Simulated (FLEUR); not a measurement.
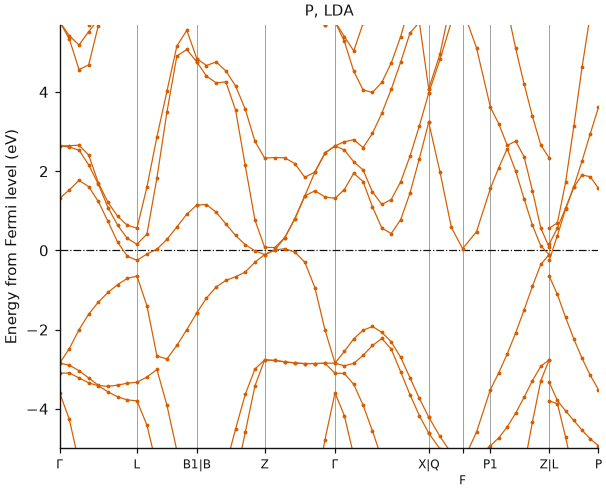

Band structure. Energies are counted from the Fermi level.

Calculation on P, space group R-3m (No. 166), 2 atoms in the primitive cell; a = 3.451 Å, c = 9.389 Å (hexagonal axes).

FLEUR; LDA, all-electron, collinear spin, ferromagnetic start whose moments vanish, no spin-orbit coupling, 9×9×9 k mesh, Fermi-Dirac smearing of 0.1 eV.

> Metal, semiconductor or insulator?

A metal: bands cross the Fermi level along this path.

> Which levels at Z lie nearest to the Fermi level?

At Z the nearest levels lie 0.10 eV below and 0.08 eV above the Fermi level.

This isn't the form of P at room conditions, which is orthorhombic. Bands are joined in order of energy, so crossings between the computed points show as narrow gaps. In reduced coordinates of the cell that was run, L is (0.5, 0, 0), B1 is (0.5, 0.234, −0.234), B is (0.766, 0.5, 0.234), Z is (0.5, 0.5, 0.5), X is (0.367, 0, −0.367), Q is (0.633, 0.367, 0), F is (0.5, 0.5, 0) and P1 is (0.633, 0.633, 0.234).

Timing: the PZ band structure behind this (2 atoms in its input) took 59 s on one thread of Arm Neoverse V1. Command: `inpgen -f crystal.txt -profile fast; fleur_MPI; fleur_MPI (bands)`. The host was shared with other jobs, which can slow a run.
